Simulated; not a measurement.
**CO (triplet): one geometry, many settings**

Aim: run CO (triplet) at one geometry under a spread of methods and options, and see what each costs and gives.

Method: the settings change from run to run; program: unnamed code, Gaussian basis.

6 further runs of the same task are left out: 1 for a mislabelled method, 2 that didn't finish, 3 set aside as unsound or not needed.

## (1) What is computed

The geometry is a PBE0/def2-TZVP stationary point (not a proven minimum) of the parent state, kept for this charge and spin.

2 atoms, charge 0, spin multiplicity 3.

Atoms are counted from 1 here; the program's logs count them from 0.

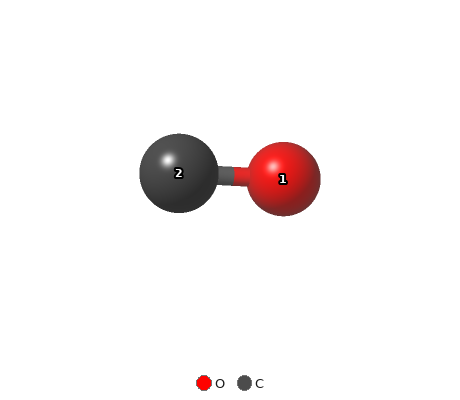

The structure; oxygen red, carbon dark grey; atoms are numbered from 1 in the order of the file.

## (2) CASSCF(6,4)/6-31G

Input file in.yaml:

```yaml
crystal:
  periodic: [false, false, false]
  atoms:
    - {symbol: O, position_ang: [0.000000, 0.000000, 0.000000]}
    - {symbol: C, position_ang: [0.000000, 0.000000, 1.123387]}
basis:
  gaussian: {orbitals: 6-31G}
magnetization: {spin_polarized: false, initial_magnetization: 2}
correlation: {active_space: {window: {electrons: 6, orbitals: 4}, states: [{multiplicity: 3, weights: [1, 0.5, 1, 1]}]}}
```

Command:

```bash
dft run in.yaml --threads 1 --pin off --events-out ev --progress --plain --max-ram 2176MiB
```

The program printed:

```text
Functional definition: HF
  name "HF"
  cite "Fock, Z. Phys. 61, 126 (1930) doi:10.1007/BF01340294"
  parent pbe
  exchange = exact_x
  correlation = 0
342 factors; integrals over basis functions are off by at most 4.6e-8 eV
mean field evaluation 1: about -3058.4623 eV, gradient 2.3e1 eV
mean field evaluation 2: about -3058.4761 eV, gradient 2.3e1 eV
mean field evaluation 4: about -3060.3009 eV, gradient 5.2e0 eV
mean field evaluation 8: about -3060.4787 eV, gradient 2.4e-1 eV
mean field evaluation 16: about -3058.5235 eV, gradient 3.0e0 eV
mean field evaluation 32: about -3057.8175 eV, gradient 1.7e-6 eV
mean field evaluation 64: about -3057.8449 eV, gradient 1.2e0 eV
mean field evaluation 96: about -3058.5701 eV, gradient 1.1e-1 eV
mean field -3060.47956763 eV, -112.4705496427 hartree, gradient 1.7e-6 eV, S^2 2.000000; 8 other end points of the search recorded, 0 dependent functions left out
reference -3060.47956763 eV, -112.4705496427 hartree; 8, 6 occupied and 10, 12 virtual orbitals, 342 factors
state -3059.61495172 eV, -112.4387755942 hartree
state -3058.20620327 eV, -112.3870050435 hartree
state -3057.58131991 eV, -112.3640410035 hartree
state -3050.66738641 eV, -112.1099586341 hartree
Total energy: -3056.27621705 eV, -112.3160793581 hartree
```

Run time: 0.3 s. Hardware: 1 thread of Intel Xeon Platinum 8488C, shared host.

From the report: 16 determinants; active occupations (of the averaged states) 1.84, 1.43, 1.43, 1.30.

## (3) MP2 on ROHF/6-31++G**

Input file in.yaml:

```yaml
crystal:
  periodic: [false, false, false]
  atoms:
    - {symbol: O, position_ang: [0.000000, 0.000000, 0.000000]}
    - {symbol: C, position_ang: [0.000000, 0.000000, 1.123387]}
basis:
  gaussian: {orbitals: "6-31++G**"}
magnetization: {spin_polarized: false, initial_magnetization: 2}
correlation: {method: mp2, electrons: valence}
output: {forces: true}
```

Same command.

The program printed (excerpt; [...] marks lines left out):

```text
Functional definition: HF
  name "HF"
  cite "Fock, Z. Phys. 61, 126 (1930) doi:10.1007/BF01340294"
  parent pbe
[...]
335 factors; integrals over basis functions are off by at most 7.5e-4 eV
[...]
mean field -3062.22575565 eV, -112.5347208690 hartree, gradient 9.6e-6 eV, S^2 2.000000; 10 other end points of the search recorded, 0 dependent functions left out
[...]
2 core orbitals not correlated: weight in the atoms' cores, before any rotation towards them, 1.000 or more for the frozen orbitals, at most 0.000 for the correlated occupied ones
reference -3062.22575565 eV, -112.5347208690 hartree; 6, 4 occupied and 30, 32 virtual orbitals, 335 factors
second order -6.87481762 eV of doubles, -0.09431538 eV of singles
[...]
Total energy: -3069.19488865 eV, -112.7908317829 hartree
Atom 0 at     0.000000     0.000000     0.000000 Å, force     0.000000    -0.000000   -10.996231 eV/Å
Atom 1 at     0.000000     0.000000     1.123387 Å, force    -0.000000     0.000000    10.996231 eV/Å
Dipole moment:     0.000000     0.000000     0.303300 e Å
```

It took 0.66 s on 1 thread of Intel Xeon Platinum 8488C, shared host.

## (4) CCSDT/def2-SVP

Input file in.yaml:

```yaml
crystal:
  periodic: [false, false, false]
  atoms:
    - {symbol: O, position_ang: [0.000000, 0.000000, 0.000000]}
    - {symbol: C, position_ang: [0.000000, 0.000000, 1.123387]}
basis:
  gaussian: {orbitals: def2-SVP}
magnetization: {spin_polarized: false, initial_magnetization: 2}
hamiltonian: {xc: {name: PBE}}
correlation: {method: ccsdt, electrons: outside_noble_gas}
```

Launched as before.

The program printed (excerpt; [...] marks lines left out):

```text
Functional definition: PBE
  name "PBE"
  cite "Perdew, Burke & Ernzerhof, Phys. Rev. Lett. 77, 3865 (1996) doi:10.1103/PhysRevLett.77.3865"
  parent pbe
[...]
464 factors; integrals over basis functions are off by at most 1.5e-7 eV
[...]
mean field -3071.47820131 eV, -112.8747419754 hartree, gradient 8.4e-7 eV, S^2 2.000000; 2 other end points of the search recorded, 0 dependent functions left out
[...]
2 core orbitals not correlated: weight in the atoms' cores, before any rotation towards them, 1.000 or more for the frozen orbitals, at most 0.000 for the correlated occupied ones
reference -3059.17880953 eV, -112.4227476642 hartree; 6, 4 occupied and 20, 22 virtual orbitals, 464 factors
second order -7.46217586 eV of doubles, -0.46239336 eV of singles
cycle   1  -7.30574902 eV  change    6.0e-1 eV  update   1.1e-1
[...]
cycle  17  -7.96582259 eV  change    4.4e-8 eV  update   7.5e-7
Total energy: -3067.14463211 eV, -112.7154862449 hartree
```

Run time: 2.2 s. Hardware: 1 thread of Intel Xeon Platinum 8488C, shared host.

From the report: correlation -7.9658 eV; T1 0.024; largest double amplitude 0.10. The orbitals are Kohn-Sham ones, so correlation energy and T1 don't compare with those on Hartree-Fock orbitals.

## (5) CCSDT(Q)/B on UHF/6-31G

Input file in.yaml:

```yaml
crystal:
  periodic: [false, false, false]
  atoms:
    - {symbol: O, position_ang: [0.000000, 0.000000, 0.000000]}
    - {symbol: C, position_ang: [0.000000, 0.000000, 1.123387]}
basis:
  gaussian: {orbitals: 6-31G}
magnetization: {spin_polarized: true, initial_magnetization: 2}
hamiltonian: {pseudopotentials: {relativity: scalar}}
correlation: {method: ccsdt_q_b, electrons: outside_noble_gas}
scf: {lower_state_search: light}
```

Same command.

The program printed (excerpt; [...] marks lines left out):

```text
Functional definition: HF
  name "HF"
  cite "Fock, Z. Phys. 61, 126 (1930) doi:10.1007/BF01340294"
  parent pbe
[...]
342 factors; integrals over basis functions are off by at most 4.6e-8 eV
[...]
mean field -3062.46766447 eV, -112.5436108541 hartree, gradient 2.2e-6 eV, S^2 2.141246; 9 other end points of the search recorded, 0 dependent functions left out
determinant -3062.46766447 eV, -112.5436108541 hartree, with singles and doubles -3067.19698600 eV, -112.7174102148 hartree
determinant -3060.36339919 eV, -112.4662805315 hartree, with singles and doubles -3064.22570759 eV, -112.6082177471 hartree
determinant -3059.64870288 eV, -112.4400159266 hartree, with singles and doubles -3063.47052236 eV, -112.5804652017 hartree
2 core orbitals not correlated: weight in the atoms' cores, before any rotation towards them, 1.000 or more for the frozen orbitals, at most 0.000 for the correlated occupied ones
reference -3062.46766447 eV, -112.5436108541 hartree; 6, 4 occupied and 10, 12 virtual orbitals, 342 factors
second order -4.33156533 eV of doubles, -0.00000000 eV of singles
cycle   1  -4.30995043 eV  change    2.2e-2 eV  update   8.5e-2
[...]
cycle  17  -4.87492506 eV  change   -7.9e-7 eV  update   1.2e-6
perturbative correction -0.01984655 eV, -0.0007293474 hartree
Total energy: -3067.36243608 eV, -112.7234903931 hartree
Relativity: scalar
```

It took 3.5 s on 1 thread of Intel Xeon Platinum 8488C, shared host.

From the report: ⟨S²⟩ of the determinant 2.141 (pure triplet: 2.00); correlation -4.8948 eV; T1 0.040; largest double amplitude 0.12.

## (6) CCSD on UHF/6-31++G**

Input file in.yaml:

```yaml
crystal:
  periodic: [false, false, false]
  atoms:
    - {symbol: O, position_ang: [0.000000, 0.000000, 0.000000]}
    - {symbol: C, position_ang: [0.000000, 0.000000, 1.123387]}
basis:
  gaussian: {orbitals: "6-31++G**"}
magnetization: {spin_polarized: true, initial_magnetization: 2}
correlation: {method: ccsd, electrons: valence, diis_vectors: 2}
scf: {lower_state_search: full}
output: {forces: true}
```

The command is unchanged.

The program printed (excerpt; [...] marks lines left out):

```text
Functional definition: HF
  name "HF"
  cite "Fock, Z. Phys. 61, 126 (1930) doi:10.1007/BF01340294"
  parent pbe
[...]
335 factors; integrals over basis functions are off by at most 7.5e-4 eV
[...]
mean field -3062.45697063 eV, -112.5432178628 hartree, gradient 2.3e-6 eV, S^2 2.084442; 12 other end points of the search recorded, 0 dependent functions left out
determinant -3062.45697063 eV, -112.5432178628 hartree, with singles and doubles -3069.42516003 eV, -112.7992941000 hartree
determinant -3060.56364300 eV, -112.4736393556 hartree, with singles and doubles -3066.86868175 eV, -112.7053452561 hartree
determinant -3059.79754053 eV, -112.4454856094 hartree, with singles and doubles -3066.13185457 eV, -112.6782673567 hartree
2 core orbitals not correlated: weight in the atoms' cores, before any rotation towards them, 1.000 or more for the frozen orbitals, at most 0.000 for the correlated occupied ones
reference -3062.45697063 eV, -112.5432178628 hartree; 6, 4 occupied and 30, 32 virtual orbitals, 335 factors
second order -6.61602958 eV of doubles, -0.00000000 eV of singles
cycle   1  -6.97068604 eV  change   -1.5e-1 eV  update   2.3e-2
[...]
cycle  16  -6.99963130 eV  change    1.2e-6 eV  update   9.7e-7
[...]
Total energy: -3069.45660193 eV, -112.8004495686 hartree
Atom 0 at     0.000000     0.000000     0.000000 Å, force     0.000000    -0.000000   -10.667900 eV/Å
Atom 1 at     0.000000     0.000000     1.123387 Å, force    -0.000000    -0.000000    10.667900 eV/Å
Dipole moment:    -0.000000     0.000000     0.308674 e Å
```

Wall time 2.4 s (1 thread of Intel Xeon Platinum 8488C, shared host).

From the report: ⟨S²⟩ of the determinant 2.084 (pure triplet: 2.00); correlation -6.9996 eV; T1 0.035; largest double amplitude 0.06.

## (7) CCSD(T) on ROHF/def2-TZVP

Input file in.yaml:

```yaml
crystal:
  periodic: [false, false, false]
  atoms:
    - {symbol: O, position_ang: [0.000000, 0.000000, 0.000000]}
    - {symbol: C, position_ang: [0.000000, 0.000000, 1.123387]}
basis:
  gaussian: {orbitals: def2-TZVP}
magnetization: {spin_polarized: false, initial_magnetization: 2}
correlation: {method: ccsd_t, electrons: outside_noble_gas}
scf: {lower_state_search: off}
output: {forces: true}
```

The command is unchanged.

The program printed (excerpt; [...] marks lines left out):

```text
Functional definition: HF
  name "HF"
  cite "Fock, Z. Phys. 61, 126 (1930) doi:10.1007/BF01340294"
  parent pbe
[...]
407 factors; integrals over basis functions are off by at most 7.1e-4 eV
[...]
mean field -3063.47345801 eV, -112.5805730849 hartree, gradient 3.9e-6 eV, S^2 2.000000; 0 other end points of the search recorded, 0 dependent functions left out
2 core orbitals not correlated: weight in the atoms' cores, before any rotation towards them, 1.000 or more for the frozen orbitals, at most 0.000 for the correlated occupied ones
reference -3063.47345801 eV, -112.5805730849 hartree; 6, 4 occupied and 54, 56 virtual orbitals, 407 factors
second order -8.65945151 eV of doubles, -0.10066910 eV of singles
cycle   1  -8.58833911 eV  change    1.7e-1 eV  update   8.4e-2
[...]
cycle  14  -8.96236133 eV  change    1.9e-6 eV  update   1.5e-6
perturbative correction -0.38388960 eV, -0.0141076826 hartree
[...]
Total energy: -3072.81970894 eV, -112.9240414714 hartree
Atom 0 at     0.000000     0.000000     0.000000 Å, force     0.000000    -0.000000    -9.381069 eV/Å
Atom 1 at     0.000000     0.000000     1.123387 Å, force     0.000000     0.000000     9.381069 eV/Å
Dipole moment:    -0.000000     0.000000     0.262340 e Å
Checks for a lower state left out: starts, cluster_reference, orbital_swaps, neighbouring_geometries, increment
```

Wall time 6.5 s (1 thread of Intel Xeon Platinum 8488C, shared host); peak memory 0.3 GiB.

From the report: correlation -9.3463 eV; T1 0.031; largest double amplitude 0.07.

## (8) The runs in one table

| level | correlated | functions | energy (eV) | time |
| --- | --- | --- | --- | --- |
| CASSCF(6,4)/6-31G (mean of several states) |  | 18 | -3056.2762 | 0.3 s |
| MP2 on ROHF/6-31++G** | valence | 38 | -3069.1949 | 0.66 s |
| CCSDT/def2-SVP (on PBE orbitals) | outside noble gas | 28 | -3067.1446 | 2.2 s |
| CCSDT(Q)/B on UHF/6-31G (relativity set) | outside noble gas | 18 | -3067.3624 | 3.5 s |
| CCSD on UHF/6-31++G** | valence | 38 | -3069.4566 | 2.4 s |
| CCSD(T) on ROHF/def2-TZVP | outside noble gas | 62 | -3072.8197 | 6.5 s |

## (9) Results

| quantity | value |
| --- | --- |
| runs | 6 |
| quickest | CASSCF(6,4)/6-31G (mean of several states), 0.3 s |
| slowest | CCSD(T) on ROHF/def2-TZVP, 6.5 s |

What this shows: Total energies in different bases, with other cores or another treatment of relativity can't be set against each other. CCSD(T) on ROHF/def2-TZVP took 22 times as long as CASSCF(6,4)/6-31G (mean of several states); the jobs differ in more than the method.
